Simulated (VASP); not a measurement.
# P2W: vacancies and antisites compared, part 5 of 7

Wanted: a map of the native defects of P2W, all in one supercell and at one level. The start is a cell from a database of measured crystal structures.

VASP 6.6.1, plane waves and PAW; the level of theory is named at each step.

So far, formation energy of the neutral defect (eV): step 7 (this defect's formation energies, 35 atoms, defect vacancy …) 3.12.

## Step 8: Relaxing the defect, 35 atoms, defect P vacancy

This step: PBEsol; plane waves and PAW (W, P) (VASP 6.6.1).

System of this step: P23W12. The cell holds 35 atoms: 12 W and 23 P. Cell: a = 7.607 Å, b = 7.607 Å, c = 9.459 Å, α = 78.0°, β = 78.0°, γ = 94.0°. It derives from P2W. Nearest the centre at fractional (0.353, 0.946, 0.117): P24 at 2.16 Å, W1 at 2.48 Å, W9 at 2.49 Å, W12 at 2.49 Å, P32 at 3.10 Å, P35 at 3.10 Å, P23 at 3.11 Å, P20 at 3.11 Å.

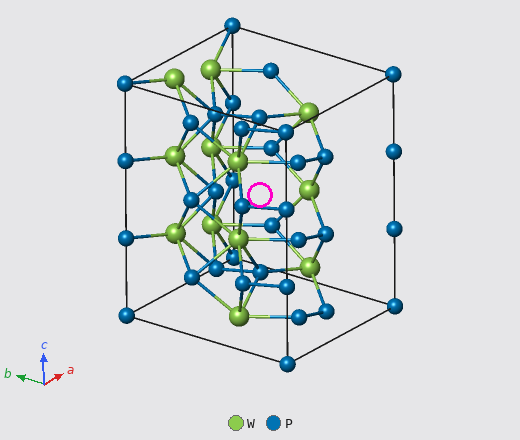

The cell of this step (tungsten green, phosphorus blue). A ring marks the centre wherever it is empty. Bonds to atoms that aren't drawn are left out. Some periodic images of atoms are drawn too.

INCAR

```
SYSTEM = P23W12
PREC = Normal
ENCUT = 300
EDIFF = 1E-05
NELM = 120
ISMEAR = 1
SIGMA = 0.2
LREAL = Auto
ALGO = Fast
GGA = PS
LORBIT = 11
LWAVE = .FALSE.
LCHARG = .TRUE.
KPAR = 4
NCORE = 2
IBRION = 2
NSW = 50
ISIF = 2
EDIFFG = -0.03
POTIM = 0.4
MAXMIX = 40
ISYM = 2
```

POSCAR

```
P23W12
1.0
    1.5765670832      5.5614396217      4.9446557698
    1.5765670832     -5.5614396217      4.9446557698
    9.4594024992      0.0000000000      0.0000000000
W P
12 23
Direct
    0.6574061900      0.8430688400      0.0832541600
    0.6574061900      0.8430688400      0.4165874900
    0.1574061900      0.3430688400      0.2499208300
    0.6574061900      0.8430688400      0.7499208300
    0.1574061900      0.3430688400      0.5832541600
    0.1574061900      0.3430688400      0.9165874900
    0.5930688400      0.4074061900      0.1665874900
    0.5930688400      0.4074061900      0.4999208300
    0.0930688400      0.9074061900      0.3332541600
    0.5930688400      0.4074061900      0.8332541600
    0.0930688400      0.9074061900      0.6665874900
    0.0930688400      0.9074061900      0.9999208300
    0.3529419200      0.9464204000      0.4501062800
    0.8529419200      0.4464204000      0.2834396100
    0.3529419200      0.9464204000      0.7834396100
    0.8529419200      0.4464204000      0.6167729500
    0.8529419200      0.4464204000      0.9501062800
    0.1964204000      0.6029419200      0.0334396100
    0.1964204000      0.6029419200      0.3667729500
    0.6964204000      0.1029419200      0.2001062800
    0.1964204000      0.6029419200      0.7001062800
    0.6964204000      0.1029419200      0.5334396100
    0.6964204000      0.1029419200      0.8667729500
    0.3789243200      0.2382383200      0.0638062300
    0.3789243200      0.2382383200      0.3971395600
    0.8789243200      0.7382383200      0.2304728900
    0.3789243200      0.2382383200      0.7304728900
    0.8789243200      0.7382383200      0.5638062300
    0.8789243200      0.7382383200      0.8971395600
    0.9882383200      0.1289243200      0.1471395600
    0.9882383200      0.1289243200      0.4804728900
    0.4882383200      0.6289243200      0.3138062300
    0.9882383200      0.1289243200      0.8138062300
    0.4882383200      0.6289243200      0.6471395600
    0.4882383200      0.6289243200      0.9804728900
```

KPOINTS

```
Automatic mesh
0
Gamma
3 3 3
0 0 0
```

Potentials, in the order of the species: W and P (PBE family, release 64).

Command:

```sh
> mpirun -np 8 vasp_std
```

Log:

```text
[... set-up lines as in an earlier step ...]
 entering main loop
       N       E                     dE             d eps       ncg     rms          rms(c)
DAV:   1     0.487450157302E+03    0.48745E+03   -0.58644E+04  3136   0.950E+02
DAV:   2    -0.264916807704E+03   -0.75237E+03   -0.72573E+03  4008   0.228E+02
DAV:   3    -0.322354955629E+03   -0.57438E+02   -0.55747E+02  4048   0.618E+01
DAV:   4    -0.324359569929E+03   -0.20046E+01   -0.19737E+01  3904   0.120E+01
DAV:   5    -0.324443577987E+03   -0.84008E-01   -0.83407E-01  4104   0.221E+00    0.964E+01
RMM:   6    -0.313268222736E+03    0.11175E+02   -0.50603E+01  3540   0.136E+01    0.388E+01
RMM:   7    -0.312602675444E+03    0.66555E+00   -0.12504E+01  3425   0.804E+00    0.178E+01
RMM:   8    -0.312349756698E+03    0.25292E+00   -0.34459E+00  3385   0.428E+00    0.654E+00
RMM:   9    -0.312251724335E+03    0.98032E-01   -0.71668E-01  3156   0.238E+00    0.201E+00
RMM:  10    -0.312253423679E+03   -0.16993E-02   -0.26924E-01  3738   0.115E+00    0.144E+00
RMM:  11    -0.312246954530E+03    0.64691E-02   -0.57549E-02  3435   0.513E-01    0.109E+00
RMM:  12    -0.312247495050E+03   -0.54052E-03   -0.20987E-02  3478   0.319E-01    0.308E-01
RMM:  13    -0.312247070221E+03    0.42483E-03   -0.53177E-03  3359   0.177E-01    0.125E-01
RMM:  14    -0.312247226117E+03   -0.15590E-03   -0.22574E-03  3854   0.865E-02    0.895E-02
RMM:  15    -0.312247210056E+03    0.16060E-04   -0.29893E-04  3468   0.369E-02    0.485E-02
RMM:  16    -0.312247211097E+03   -0.10404E-05   -0.19362E-04  3331   0.260E-02    0.199E-02
RMM:  17    -0.312247209310E+03    0.17863E-05   -0.40372E-05  2355   0.162E-02
   1 F= -.31224721E+03 E0= -.31224655E+03  d E =-.312247E+03
 curvature:   0.00 expect dE= 0.000E+00 dE for cont linesearch  0.000E+00
 trial: gam= 0.00000 g(F)=  0.287E+00 g(S)=  0.000E+00 ort = 0.000E+00 (trialstep = 0.100E+01)
 search vector abs. value=  0.287E+00
 bond charge predicted
       N       E                     dE             d eps       ncg     rms          rms(c)
DAV:   1    -0.312411729383E+03   -0.16452E+00   -0.14526E+01  3360   0.891E+00    0.169E+00
RMM:   2    -0.312437866292E+03   -0.26137E-01   -0.37573E-01  3143   0.180E+00    0.136E+00
RMM:   3    -0.312446545986E+03   -0.86797E-02   -0.10679E-01  3638   0.724E-01    0.910E-01
RMM:   4    -0.312445343373E+03    0.12026E-02   -0.16098E-02  3407   0.303E-01    0.553E-01
RMM:   5    -0.312445372256E+03   -0.28884E-04   -0.54031E-03  3527   0.163E-01    0.233E-01
RMM:   6    -0.312445432228E+03   -0.59972E-04   -0.16393E-03  3758   0.840E-02    0.119E-01
RMM:   7    -0.312445413514E+03    0.18714E-04   -0.42459E-04  3579   0.432E-02    0.701E-02
RMM:   8    -0.312445421696E+03   -0.81815E-05   -0.12750E-04  3302   0.224E-02    0.291E-02
RMM:   9    -0.312445421470E+03    0.22621E-06   -0.18834E-05  1822   0.999E-03
   2 F= -.31244542E+03 E0= -.31244643E+03  d E =-.198212E+00
[... from here on, the cycles between the ionic steps are left out ...]
   3 F= -.31247531E+03 E0= -.31247706E+03  d E =-.228105E+00
   4 F= -.31255778E+03 E0= -.31255966E+03  d E =-.824680E-01
   5 F= -.31257762E+03 E0= -.31257949E+03  d E =-.102306E+00
   6 F= -.31260922E+03 E0= -.31261066E+03  d E =-.315995E-01
   7 F= -.31261015E+03 E0= -.31261149E+03  d E =-.325252E-01
   8 F= -.31261920E+03 E0= -.31262052E+03  d E =-.905922E-02
   9 F= -.31261964E+03 E0= -.31262094E+03  d E =-.949076E-02
  10 F= -.31262321E+03 E0= -.31262430E+03  d E =-.357663E-02
  11 F= -.31262356E+03 E0= -.31262458E+03  d E =-.392675E-02
  12 F= -.31262499E+03 E0= -.31262591E+03  d E =-.142712E-02
  13 F= -.31262508E+03 E0= -.31262598E+03  d E =-.151436E-02
 curvature:  -1.47 expect dE=-0.793E-03 dE for cont linesearch -0.153E-05
 trial: gam= 0.41047 g(F)=  0.541E-03 g(S)=  0.000E+00 ort = 0.485E-04 (trialstep = 0.159E+01)
 search vector abs. value=  0.960E-03
 bond charge predicted
       N       E                     dE             d eps       ncg     rms          rms(c)
DAV:   1    -0.312625407265E+03   -0.32662E-03   -0.96130E-02  3248   0.741E-01    0.132E-01
RMM:   2    -0.312625566979E+03   -0.15971E-03   -0.23902E-03  3153   0.148E-01    0.112E-01
RMM:   3    -0.312625642578E+03   -0.75599E-04   -0.73627E-04  3543   0.613E-02    0.881E-02
RMM:   4    -0.312625630157E+03    0.12421E-04   -0.13361E-04  3439   0.272E-02    0.738E-02
RMM:   5    -0.312625632210E+03   -0.20528E-05   -0.35284E-05  2099   0.143E-02
  14 F= -.31262563E+03 E0= -.31262648E+03  d E =-.554972E-03
 trial-energy change:   -0.000555  1 .order   -0.000511   -0.000894   -0.000128
 step:   1.7847(harm=  1.8590)  dis= 0.00249  next Energy=  -312.625640 (dE=-0.563E-03)
 reached required accuracy - stopping structural energy minimisation
```

Elapsed: 5.7 min, on 8 MPI ranks of Intel Xeon Platinum 8488C (Sapphire Rapids), shared host; peak memory 2.3 GiB.

From OUTCAR (step 8):

```text
   k-points           NKPTS =     14   k-points in BZ     NKDIM =     14   number of bands    NBANDS=    112

   NELECT =     187.0000    total number of electrons

 E-fermi :   8.8688

 k-point     1 :       0.0000    0.0000    0.0000
  band No.  band energies     occupation
    ...
     90       7.9583      2.00000
     91       8.0656      2.00000
     92       8.7054      1.98863
     93       8.7519      1.82610
     94       8.8450      1.19976
     95       9.0764     -0.05729
     96       9.1879     -0.04655
     97       9.3664     -0.00244
     98      10.1203     -0.00000
     99      10.2900     -0.00000
    ...

  Total       -8.2982407     -4.0171195    -10.6196963     -0.0613217      3.1584097     -0.1245053
  in kB      -25.5552198    -12.3711006    -32.7043627     -0.1888461      9.7266224     -0.3834260
  external PRESSURE =     -23.5435610 kB  Pullay stress =       0.0000000 kB

 POSITION                                       TOTAL-FORCE (eV/Angst)
 -----------------------------------------------------------------------------------
      3.14643     -0.97402      7.47325         0.002341      0.008391      0.005216
      6.29713     -1.03753      7.42905         0.001771     -0.002524     -0.007334
      3.14826     -1.01880      2.46382        -0.006747      0.001679     -0.000588
      9.47873     -1.03033      7.43065         0.002767      0.014880     -0.000969
      6.30190     -1.05147      2.48341        -0.006110      0.006937      0.007435
      9.47044     -1.02676      2.47876         0.003082     -0.006397      0.006029
      3.13818      1.03940      4.91538         0.000560      0.001237     -0.002243
      6.30203      1.01792      4.95950        -0.001238     -0.000327     -0.008380
      4.74941     -4.57198      4.94864        -0.000541     -0.004574      0.005479
      9.47660      1.02619      4.92590        -0.001426      0.001516     -0.000092
      7.88584     -4.52295      4.96300         0.006568      0.013176      0.014495
     11.01862     -4.56994      4.96339        -0.005057     -0.001484      0.011368
      6.25879     -3.30102      6.42573        -0.005739      0.000178      0.005750
      4.71806      2.24667      6.42415        -0.007765     -0.009003     -0.008064
      9.50785     -3.30564      6.43777         0.008716     -0.001702      0.003898
      7.89107      2.23187      6.42776        -0.004952      0.006976     -0.005148
     11.03672      2.25401      6.42076         0.010275      0.005952     -0.015525
      1.60827     -2.27284      3.97660         0.007425      0.009188      0.003984
      4.69054     -2.27510      3.97845        -0.002119      0.000959     -0.001237
      3.12720      3.29735      3.93215        -0.009346     -0.013056     -0.001724
      7.88686     -2.25729      3.96311        -0.000857     -0.007934      0.005552
      6.31221      3.28349      3.94193         0.000538     -0.004102     -0.000921
      9.48085      3.29072      3.93715         0.007584     -0.003260     -0.006272
      1.56983      0.91910      2.78987         0.000496     -0.018370     -0.005533
[...]
-----------------------------------------------------------------------------------
    total drift:                               -0.031844     -0.005466     -0.007775

  FREE ENERGIE OF THE ION-ELECTRON SYSTEM (eV)
  ---------------------------------------------------
  free  energy   TOTEN  =      -312.6256322100 eV

  energy  without entropy=     -312.6281823101  energy(sigma->0) =     -312.62648224

[... 7 parts as in an earlier step ...]

[... 10 further parts left out ...]
```

This run has no spin polarisation. Its electron count is odd, so without a moment it is a metal by construction.

The steps of the relaxation:

```csv
step,energy less that of the first step (eV),largest force (eV/Å)
1,0.0000,1.5732
2,-0.1982,1.1297
3,-0.2281,0.9062
4,-0.3106,0.5618
5,-0.3304,0.2827
6,-0.3620,0.1282
7,-0.3629,0.1528
8,-0.3720,0.0879
9,-0.3724,0.0917
10,-0.3760,0.0592
11,-0.3764,0.0613
12,-0.3778,0.0448
13,-0.3779,0.0409
14,-0.3784,0.0207
```

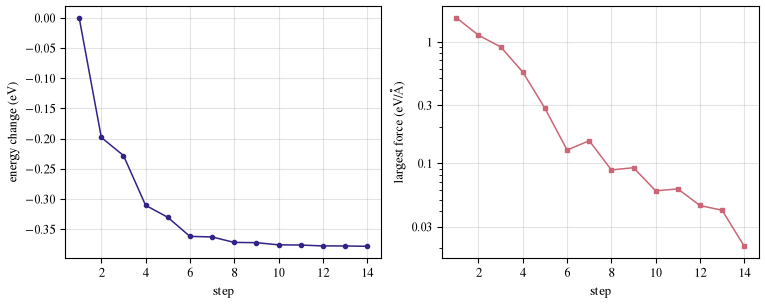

Energy and largest force along the relaxation.

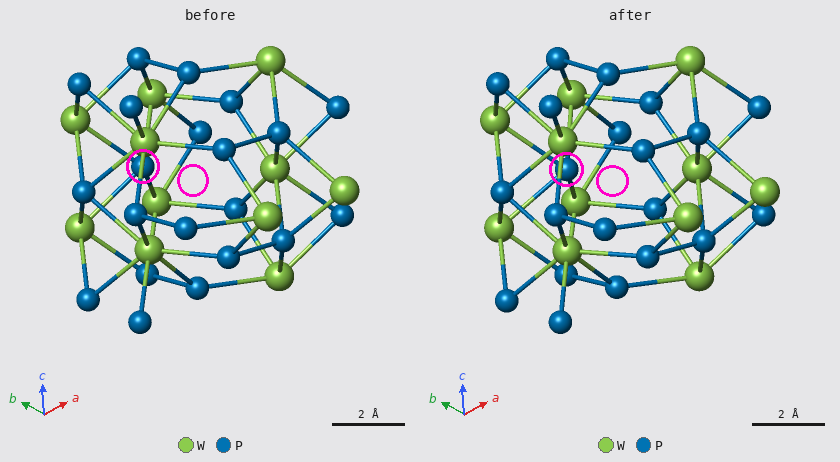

Before and after: the atoms that start within 5 Å of the centre. P24, which moves most, is ringed if it is among them. A ring with no atom in it marks the empty centre.

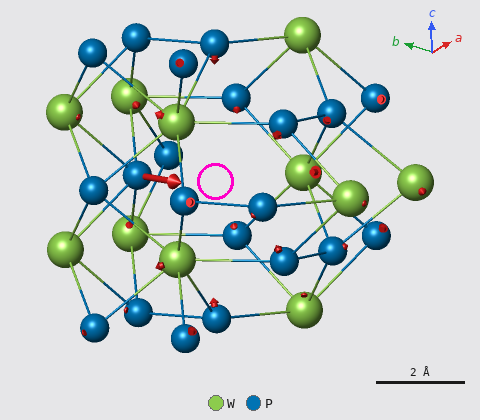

Displacements in the relaxation near the centre, exaggerated; the longest in the cell stands for 0.30 Å. A ring marks the centre wherever it is empty.

The atoms that moved most (Å):

```csv
atom,dx,dy,dz,length
P24,-0.007,0.137,-0.262,0.295
W1,-0.007,0.059,0.054,0.080
P15,0.048,-0.005,0.013,0.050
P19,-0.039,-0.014,0.026,0.049
P29,0.019,0.029,0.033,0.048
P13,-0.047,0.000,0.001,0.047
W12,-0.017,-0.041,0.016,0.047
W9,0.020,-0.043,0.002,0.047
```

The relaxed structure:

```xyz
35
Lattice="1.5766 5.5614 4.9447 1.5766 -5.5614 4.9447 9.4594 0.0000 0.0000" Properties=species:S:1:pos:R:3 pbc="T T T"
W     3.1464   -0.9740    7.4732
W     6.2971   -1.0375    7.4291
W     3.1483   -1.0188    2.4638
W     9.4787   -1.0303    7.4307
W     6.3019   -1.0515    2.4834
W     9.4704   -1.0268    2.4788
W     3.1382    1.0394    4.9154
W     6.3020    1.0179    4.9595
W     4.7494   -4.5720    4.9486
W     9.4766    1.0262    4.9259
W     7.8858   -4.5230    4.9630
W    11.0186   -4.5699    4.9634
P     6.2588   -3.3010    6.4257
P     4.7181    2.2467    6.4241
P     9.5078   -3.3056    6.4378
P     7.8911    2.2319    6.4278
P    11.0367    2.2540    6.4208
P     1.6083   -2.2728    3.9766
P     4.6905   -2.2751    3.9785
P     3.1272    3.2973    3.9321
P     7.8869   -2.2573    3.9631
P     6.3122    3.2835    3.9419
P     9.4808    3.2907    3.9372
P     1.5698    0.9191    2.7899
P     4.7244    0.7764    3.0522
P     4.7206    0.8096    8.0337
P     7.8859    0.7656    3.0622
P     7.8802    0.7814    8.0341
P    11.0546    0.8117    8.0291
P     3.1572    4.7648    5.5204
P     6.3147    4.7644    5.5228
P     4.7077   -0.7884    5.5542
P     9.4510    4.7647    5.5351
P     7.8892   -0.7800    5.5428
P    11.0447   -0.7606    5.5150
```

This step gave:

| Item | Value |
| --- | --- |
| electronic cycles | 107 |
| electrons | 187 |
| free energy (TOTEN) | -312.6256 eV |
| energy at zero smearing | -312.6265 eV |
| Fermi energy | 8.869 eV |

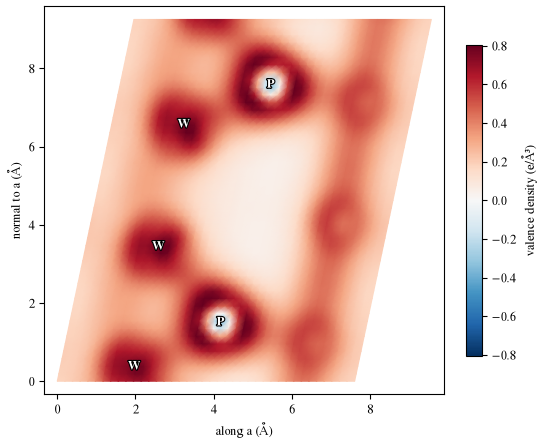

Valence density in the ac plane at fractional y = 0.946, through the centre, with atoms of W and P within 0.45 Å of it. It is the smooth field of the valence electrons, not physical close to the nuclei.

The run ended after 14 ionic steps, 0.378 eV below its first step, once the forces on the free atoms met EDIFFG = -0.03.

The 1 first neighbours (P) lie 2.16 Å from the site in the perfect crystal and 1.87 Å on average after the relaxation (-13.1 %).

## Step 9: Energies of this defect, 35 atoms, defect vacancy, element P

This step: point defect, PBEsol; plane waves and PAW (VASP 6.6.1).

This step runs nothing: it gathers the runs above.

Numbers from this step:

```yaml
formation_energy_of_the_neutral_defect: 3.490 eV
```

Formation energy:

```csv
formation energy (eV),largest move (Å)
3.49,0.2954
```

The formation energy is the energy of the relaxed defect cell less that of the perfect cell, with each removed atom booked to its reference and each added atom taken from it.

References, in eV an atom: P -5.758 (crystal Cmce) and W -13.879 (crystal Im-3m). They were run at the supercell's cutoff and functional, without U, and count each element from its own phase.

[end of part 5 of 7]

[Lines on the potential files, build, host, timing and source positions are cut from VASP's logs without a mark.]

[Logs are printed without paths, hosts, clocks, repeated set-up lines and the standing remarks that a program may print on its own settings, such as how far it seeks lower states.]

[Hosts, paths, dates, database ids (printed as entryN), source tags and the programs' standing remarks are cut or masked in the printed files.]

[Runs that stopped without an error message from VASP are left out.]

[In band tables of VASP the shares of atoms and orbitals are scaled to a sum of 1 inside the atoms' spheres.]
